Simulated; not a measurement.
**C2H10AlNO (built from SMILES N.[CH3][Al]([CH3])[OH]): search for a transition state**

Is there a first-order saddle for this four-centre ligand exchange, which should form Al1–N6, O2–H5 and break Al1–O2, H5–N6, and which two structures does it connect?

Computed with an electronic-structure code, Gaussian basis. Level: PBE0-D4, def2-SVP first, then def2-TZVP.

## Step 1: The starting structure

The guess: 15 atoms, charge 0, spin multiplicity 1.

Atoms are counted from 1 here; the program's logs count them from 0.

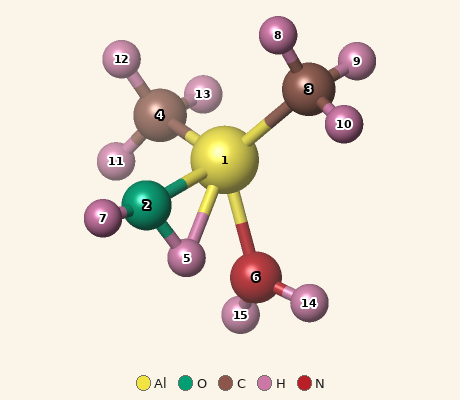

As it starts; aluminium yellow, oxygen teal, carbon brown, hydrogen pink, nitrogen red; atoms are numbered from 1 in the order of the file.

Coordinates:

```
atom     x (Å)     y (Å)     z (Å)
 Al1  -0.04160  -0.03650  -0.06580
  O2   1.71510   0.52920   0.11430
  C3  -0.04010  -2.02730  -0.23400
  C4  -0.95460   1.16490  -1.37550
  H5   1.15780   0.71410   1.06680
  N6  -0.13220   0.58560   1.73280
  H7   2.63820   0.76600   0.04430
  H8   0.49800  -2.36380  -1.12580
  H9  -1.05500  -2.42020  -0.33540
 H10   0.41090  -2.55740   0.61150
 H11  -0.86640   2.23410  -1.15540
 H12  -0.56730   1.03030  -2.39020
 H13  -2.02510   0.95280  -1.43800
 H14  -0.15760  -0.02320   2.54200
 H15  -0.58000   1.45150   2.00840
```

Distances that are to change: Al1–N6 1.91 Å, O2–H5 1.12 Å, Al1–O2 1.85 Å, H5–N6 1.46 Å.

## Step 2: Relaxing the guess with the reacting distances held

Contents of hold/in.yaml:

```yaml
crystal:
  periodic: [false, false, false]
  atoms:
    - {symbol: Al, position_ang: [-0.041600, -0.036500, -0.065800]}
    - {symbol: O, position_ang: [1.715100, 0.529200, 0.114300]}
    - {symbol: C, position_ang: [-0.040100, -2.027300, -0.234000]}
    - {symbol: C, position_ang: [-0.954600, 1.164900, -1.375500]}
    - {symbol: H, position_ang: [1.157800, 0.714100, 1.066800]}
    - {symbol: N, position_ang: [-0.132200, 0.585600, 1.732800]}
    - {symbol: H, position_ang: [2.638200, 0.766000, 0.044300]}
    - {symbol: H, position_ang: [0.498000, -2.363800, -1.125800]}
    - {symbol: H, position_ang: [-1.055000, -2.420200, -0.335400]}
    - {symbol: H, position_ang: [0.410900, -2.557400, 0.611500]}
    - {symbol: H, position_ang: [-0.866400, 2.234100, -1.155400]}
    - {symbol: H, position_ang: [-0.567300, 1.030300, -2.390200]}
    - {symbol: H, position_ang: [-2.025100, 0.952800, -1.438000]}
    - {symbol: H, position_ang: [-0.157600, -0.023200, 2.542000]}
    - {symbol: H, position_ang: [-0.580000, 1.451500, 2.008400]}
basis:
  gaussian: {orbitals: def2-SVP}
hamiltonian: {xc: pbe0, dispersion: d4}
relax: {f_tol: 0.04, max_steps: 150, escape_saddle: false, constraints: [{distance: [0, 5]}, {distance: [1, 4]}, {distance: [0, 1]}, {distance: [4, 5]}]}
```

Command:

```console
$ dft run in.yaml --threads 8 --pin off --events-out ev --progress --plain --max-ram 19148MiB
```

What it wrote, cut to the lines that bear on the results:

```text
Functional definition: PBE0
  name "PBE0"
  cite "Adamo & Barone, J. Chem. Phys. 110, 6158 (1999) doi:10.1063/1.478522"
  cite "Perdew, Burke & Ernzerhof, Phys. Rev. Lett. 77, 3865 (1996) doi:10.1103/PhysRevLett.77.3865"
  parent pbe
[...]
1340 factors; integrals over basis functions are off by at most 4.0e-4 eV
[...]
mean field -12356.78475835 eV, -454.1034641399 hartree, gradient 1.8e-5 eV, S^2 0.000000; 0 other end points of the search recorded, 0 dependent functions left out
[...]
reference -12356.78478923 eV, -454.1034652745 hartree; 25, 25 occupied and 99, 99 virtual orbitals, 1340 factors
relax step   1: F+E_penalty+E_count = -12357.01281221 eV  Δ(F+E_penalty+E_count) = +0.000e0 eV  max|allowed force component| = 1.059e0 eV/Å  Δτ_max = 0.0000 Å  (25 SCF iters, accepted)
[...]
relax step   5: F+E_penalty+E_count = -12357.25281571 eV  Δ(F+E_penalty+E_count) = -4.564e-3 eV  max|allowed force component| = 6.925e-2 eV/Å  Δτ_max = 0.0225 Å  (26 SCF iters, accepted)
[...]
relax step   6: F+E_penalty+E_count = -12357.25309635 eV  Δ(F+E_penalty+E_count) = -2.806e-4 eV  max|allowed force component| = 5.244e-3 eV/Å  Δτ_max = 0.0092 Å  (23 SCF iters, accepted)
  distance Al 0 - N 5 held at 1.905303 Å   reaction = -3.7377e-1 eV/Å
  distance O 1 - H 4 held at 1.118940 Å   reaction = -9.4290e-2 eV/Å
  distance Al 0 - O 1 held at 1.854305 Å   reaction = -7.0948e-1 eV/Å
[...]
Total energy: -12357.25312691 eV, -454.1206763671 hartree
Atom 0 at    -0.010379    -0.033961    -0.086163 Å, force    -0.639580    -0.352097    -0.473809 eV/Å
Atom 1 at     1.715077     0.568137     0.228045 Å, force     0.700304     0.214767     0.038723 eV/Å
Atom 2 at    -0.054492    -1.993350    -0.250368 Å, force     0.001722    -0.005244    -0.002307 eV/Å
Atom 3 at    -0.941128     1.126744    -1.372415 Å, force     0.000123     0.002826    -0.004644 eV/Å
Atom 4 at     1.259303     0.797995     1.223767 Å, force    -0.322818    -0.025988     0.188828 eV/Å
Atom 5 at    -0.097980     0.589500     1.712114 Å, force     0.264900     0.166044     0.249668 eV/Å
Atom 6 at     2.616537     0.717899    -0.057942 Å, force    -0.000601    -0.000591     0.000331 eV/Å
Atom 7 at     0.415973    -2.343089    -1.185908 Å, force    -0.003642     0.002440    -0.000807 eV/Å
Atom 8 at    -1.089255    -2.377668    -0.261871 Å, force    -0.001066     0.000915     0.001925 eV/Å
Atom 9 at     0.469180    -2.499978     0.578586 Å, force     0.000326     0.001381     0.001091 eV/Å
Atom 10 at    -0.838347     2.198070    -1.127978 Å, force     0.000084    -0.000204     0.002307 eV/Å
Atom 11 at    -0.562820     0.996310    -2.401282 Å, force    -0.001144    -0.002914     0.000248 eV/Å
Atom 12 at    -2.022177     0.906247    -1.409796 Å, force    -0.000458    -0.000873     0.000949 eV/Å
Atom 13 at    -0.218371    -0.073584     2.475026 Å, force     0.000733     0.002858    -0.002192 eV/Å
Atom 14 at    -0.641021     1.420831     1.936185 Å, force     0.001115    -0.003319    -0.000311 eV/Å
Dipole moment:     0.410114     0.245419     0.361201 e Å
```

Wall time 9 s (8 threads of Arm Neoverse V1, shared host); peak memory 0.32 GiB.

Along the way:

```
step  energy from step 1 (eV)  largest force component (eV/Å)
   1                   0.0000                          1.0586
   2                  -0.1785                          0.3791
   3                  -0.2128                          0.2751
   4                  -0.2354                          0.4568
   5                  -0.2400                          0.0693
   6                  -0.2403                          0.0052
```

Distances of close pairs at the start and the end, largest changes first:

```
  bond  before (Å)  after (Å)  change (Å)
Al1–H5       1.812      2.005      +0.193
Al1–C4       1.998      1.967      -0.031
Al1–C3       1.998      1.967      -0.031
 C3–H9       1.093      1.104      +0.011
C4–H13       1.093      1.104      +0.011
C4–H12       1.094      1.104      +0.010
 C3–H8       1.095      1.104      +0.009
C3–H10       1.095      1.104      +0.009
```

## Step 3: Force constants to start from

Contents of hessian/in.yaml:

```yaml
crystal:
  periodic: [false, false, false]
  atoms:
    - {symbol: Al, position_ang: [-0.010379, -0.033961, -0.086163]}
    - {symbol: O, position_ang: [1.715077, 0.568137, 0.228045]}
    - {symbol: C, position_ang: [-0.054492, -1.993350, -0.250368]}
    - {symbol: C, position_ang: [-0.941128, 1.126744, -1.372415]}
    - {symbol: H, position_ang: [1.259303, 0.797995, 1.223767]}
    - {symbol: N, position_ang: [-0.097980, 0.589500, 1.712114]}
    - {symbol: H, position_ang: [2.616537, 0.717899, -0.057942]}
    - {symbol: H, position_ang: [0.415973, -2.343089, -1.185908]}
    - {symbol: H, position_ang: [-1.089255, -2.377668, -0.261871]}
    - {symbol: H, position_ang: [0.469180, -2.499978, 0.578586]}
    - {symbol: H, position_ang: [-0.838347, 2.198070, -1.127978]}
    - {symbol: H, position_ang: [-0.562820, 0.996310, -2.401282]}
    - {symbol: H, position_ang: [-2.022177, 0.906247, -1.409796]}
    - {symbol: H, position_ang: [-0.218371, -0.073584, 2.475026]}
    - {symbol: H, position_ang: [-0.641021, 1.420831, 1.936185]}
basis:
  gaussian: {orbitals: def2-SVP}
hamiltonian: {xc: pbe0, dispersion: d4}
phonons: {}
scf: {lower_state_search: off}
```

Command:

```console
$ dft run in.yaml --threads 8 --pin off --events-out ev --progress --plain --max-ram 19148MiB
```

What it wrote, cut to the lines that bear on the results:

```text
[... 5 set-up lines as earlier in the session ...]
[...]
1340 factors; integrals over basis functions are off by at most 4.0e-4 eV
[...]
mean field -12357.02278774 eV, -454.1122115587 hartree, gradient 4.1e-6 eV, S^2 0.000000; 0 other end points of the search recorded, 0 dependent functions left out
[...]
reference -12357.02281836 eV, -454.1122126837 hartree; 25, 25 occupied and 99, 99 virtual orbitals, 1340 factors
[... from here to the last solve, the lines of the solves are left out (89 solves) ...]
1340 factors; integrals over basis functions are off by at most 4.0e-4 eV
mean field -12357.02275989 eV, -454.1122105349 hartree, gradient 1.7e-6 eV, S^2 0.000000; 0 other end points of the search recorded, 0 dependent functions left out
[...]
WARN: phonons: modes at or below zero, which the zero-point energy, F, S and C_V leave out: 2, the lowest at -823.88 cm⁻¹. A minimum has none, and a first-order saddle one
[...]
Atom 6 at     2.616537     0.717899    -0.057942 Å, force    -0.000611    -0.000590     0.000340 eV/Å
Atom 7 at     0.415973    -2.343089    -1.185908 Å, force    -0.003634     0.002454    -0.000804 eV/Å
Atom 8 at    -1.089255    -2.377668    -0.261871 Å, force    -0.001085     0.000922     0.001905 eV/Å
Atom 9 at     0.469180    -2.499978     0.578586 Å, force     0.000332     0.001372     0.001085 eV/Å
Atom 10 at    -0.838347     2.198070    -1.127978 Å, force     0.000097    -0.000205     0.002295 eV/Å
Atom 11 at    -0.562820     0.996310    -2.401282 Å, force    -0.001129    -0.002907     0.000250 eV/Å
Atom 12 at    -2.022177     0.906247    -1.409796 Å, force    -0.000464    -0.000893     0.000941 eV/Å
Atom 13 at    -0.218371    -0.073584     2.475026 Å, force     0.000732     0.002890    -0.002173 eV/Å
Atom 14 at    -0.641021     1.420831     1.936185 Å, force     0.001129    -0.003339    -0.000285 eV/Å
Dipole moment:     0.410113     0.245420     0.361204 e Å
[...]
Checks for a lower state left out: stability, starts, cluster_reference, orbital_swaps, neighbouring_geometries, increment
```

It took 74 s on 8 threads of Arm Neoverse V1, shared host; peak memory 0.29 GiB.

The structure is not stationary yet, so these wavenumbers are no spectrum; the search needs only the force constants.

## Step 4: Saddle search in the small basis

A small driver takes partitioned rational-function steps: uphill along one mode, downhill along the rest. It calls the program once a step for energy and forces and updates the Hessian by Bofill's formula. It stops when the largest force is under 0.04 eV/Å and the followed curvature is negative. The first step's input:

Contents of presaddle/in.yaml:

```yaml
crystal:
  periodic: [false, false, false]
  atoms:
    - {symbol: Al, position_ang: [-0.010379, -0.033961, -0.086163]}
    - {symbol: O, position_ang: [1.715077, 0.568137, 0.228045]}
    - {symbol: C, position_ang: [-0.054492, -1.993350, -0.250368]}
    - {symbol: C, position_ang: [-0.941128, 1.126744, -1.372415]}
    - {symbol: H, position_ang: [1.259303, 0.797995, 1.223767]}
    - {symbol: N, position_ang: [-0.097980, 0.589500, 1.712114]}
    - {symbol: H, position_ang: [2.616537, 0.717899, -0.057942]}
    - {symbol: H, position_ang: [0.415973, -2.343089, -1.185908]}
    - {symbol: H, position_ang: [-1.089255, -2.377668, -0.261871]}
    - {symbol: H, position_ang: [0.469180, -2.499978, 0.578586]}
    - {symbol: H, position_ang: [-0.838347, 2.198070, -1.127978]}
    - {symbol: H, position_ang: [-0.562820, 0.996310, -2.401282]}
    - {symbol: H, position_ang: [-2.022177, 0.906247, -1.409796]}
    - {symbol: H, position_ang: [-0.218371, -0.073584, 2.475026]}
    - {symbol: H, position_ang: [-0.641021, 1.420831, 1.936185]}
basis:
  gaussian: {orbitals: def2-SVP}
hamiltonian: {xc: pbe0, dispersion: d4}
output: {forces: true}
scf: {lower_state_search: off}
```

Command:

```console
$ dft run in.yaml --threads 8 --pin off --events-out ev --progress --plain --max-ram 19148MiB
```

The driver's record:

```
step   energy (eV)  largest force (eV/Å)  followed curvature (eV/Å²)
   1  -12357.25313                0.7004                       -4.44
   2  -12357.26649                0.2351                       -3.20
   3  -12357.26647                0.0703                       -2.08
   4  -12357.26654                0.0324                       -1.36
```

The 4 steps took 3.5 s in all (8 threads of Arm Neoverse V1, shared host).

## Step 5: Saddle search in triple zeta

The search itself is an outer loop (partitioned rational-function steps, Bofill update of the Hessian). Each step is one single-point run with forces. It stops when the largest force is under 0.018 eV/Å and the followed curvature is negative. The first step's input:

Contents of saddle/in.yaml:

```yaml
crystal:
  periodic: [false, false, false]
  atoms:
    - {symbol: Al, position_ang: [-0.069181, -0.044762, -0.072491]}
    - {symbol: O, position_ang: [1.745384, 0.589591, 0.222030]}
    - {symbol: C, position_ang: [-0.065495, -2.001209, -0.252099]}
    - {symbol: C, position_ang: [-0.955466, 1.124917, -1.377830]}
    - {symbol: H, position_ang: [1.346802, 0.807714, 1.179100]}
    - {symbol: N, position_ang: [-0.107749, 0.589986, 1.724104]}
    - {symbol: H, position_ang: [2.663412, 0.733454, -0.011120]}
    - {symbol: H, position_ang: [0.399766, -2.333810, -1.195925]}
    - {symbol: H, position_ang: [-1.093062, -2.404704, -0.253313]}
    - {symbol: H, position_ang: [0.476450, -2.500415, 0.568953]}
    - {symbol: H, position_ang: [-0.839107, 2.194025, -1.131214]}
    - {symbol: H, position_ang: [-0.561865, 0.984310, -2.399253]}
    - {symbol: H, position_ang: [-2.039013, 0.920814, -1.430668]}
    - {symbol: H, position_ang: [-0.240160, -0.075245, 2.483234]}
    - {symbol: H, position_ang: [-0.660616, 1.415436, 1.946492]}
basis:
  gaussian: {orbitals: def2-TZVP}
hamiltonian: {xc: pbe0, dispersion: d4}
output: {forces: true}
scf: {lower_state_search: off}
```

Command:

```console
$ dft run in.yaml --threads 8 --pin off --events-out ev --progress --plain --max-ram 19148MiB
```

Step by step:

```
step   energy (eV)  largest force (eV/Å)  followed curvature (eV/Å²)
   1  -12366.21145                0.2657                       -1.36
   2  -12366.23428                0.8612                       -1.31
   3  -12365.89893                4.2067                       -1.23
   4  -12366.24452                1.5806                       -1.49
   5  -12366.24297                0.3478                       -2.24
   6  -12366.26094                0.2503                       -2.78
   7  -12366.26337                0.2528                       -2.64
   8  -12366.27156                0.3403                       -2.79
   9  -12366.27607                0.4091                       -3.16
  10  -12366.26801                1.0904                       -3.16
  11  -12366.23716                1.5025                       -3.24
  14  -12366.28597                0.2838                       -7.95
  17  -12366.29261                0.1316                       -7.94
  20  -12366.29676                0.2518                       -7.88
  23  -12366.30143                0.0958                       -7.89
  26  -12366.30614                0.1500                       -7.86
  29  -12366.30810                0.1318                       -7.93
  32  -12366.31004                0.0584                       -7.92
  35  -12366.31019                0.0377                       -7.91
  38  -12366.31050                0.0343                       -7.90
  39  -12366.31055                0.0563                       -7.90
  40  -12366.31068                0.0327                       -7.92
  41  -12366.31105                0.0789                       -7.92
  42  -12366.31155                0.0424                       -7.93
  43  -12366.31180                0.0660                       -7.93
  44  -12366.31190                0.0839                       -7.93
  45  -12366.31192                0.0928                       -7.94
```

The 45 steps took 85 s in all (8 threads of Arm Neoverse V1, shared host).

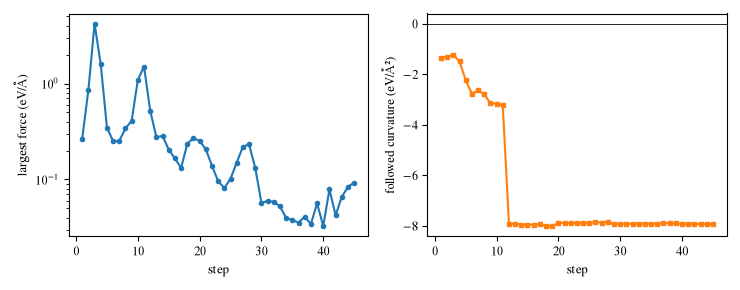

Largest force and followed curvature during the search.

## Step 6: Results

| quantity | value |
| --- | --- |
| search | not converged after 45 steps |
| last largest force | 0.093 eV/Å |
| last followed curvature | -7.94 eV/Å² |

In words: No saddle point was found from this guess, so no barrier can be given. The curvature is negative, but the forces are still above the tolerance.
